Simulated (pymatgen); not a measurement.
# X-ray and neutron powder patterns of CoH₄Br₂O₂

CoH₄Br₂O₂, monoclinic, space group C2/m (No. 12); a = 7.973 Å, b = 8.748 Å, c = 3.811 Å and β = 101.3° (computed by DFT). The two patterns below are simulations from the same structure, for Mo Kα radiation (0.7107 Å) and neutrons of 1.5402 Å (without magnetic scattering). The axis Q = 4π sin θ/λ doesn’t depend on the wavelength, so lines of the same planes stand at the same place.

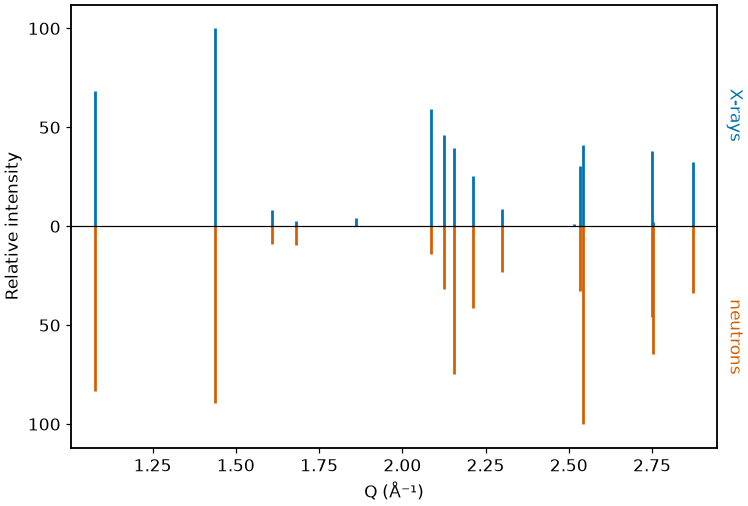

In the range that both cover, (020) (d = 4.374 Å) is the strongest line with X-rays and (201) (d = 2.471 Å) with neutrons. (131̄) goes from 2 % with X-rays to 65 % with neutrons. (201̄) goes from 59 % with X-rays to 14 % with neutrons. X-rays scatter from electrons, so Br with 35 of them outweighs H with 1, and the atoms' scattering falls off towards high Q. Neutrons scatter from nuclei, without such a fall-off, and with scattering lengths that have nothing to do with the number of electrons: 6.8 fm for Br, 2.5 fm for Co, 5.8 fm for O and −3.7 fm for H. The negative sign of H means a phase opposite to that of the other nuclei. The X-ray pattern was computed with the atoms at rest, the neutron pattern with B factors of 1.1 to 2.3 Å². Both patterns are scaled to their strongest line in the range shown; lines under about 1 % are missing. The structure is taken as given: this run doesn't tell whether it is the form that the compound takes at room conditions.

Run times and hardware (pymatgen, CoH4Br2O2), all on 1 thread of Arm Neoverse V1, shared host:

| run | wall time |
| --- | --- |
| X-ray powder pattern | 1.5 s |
| neutron powder pattern | 1.5 s |
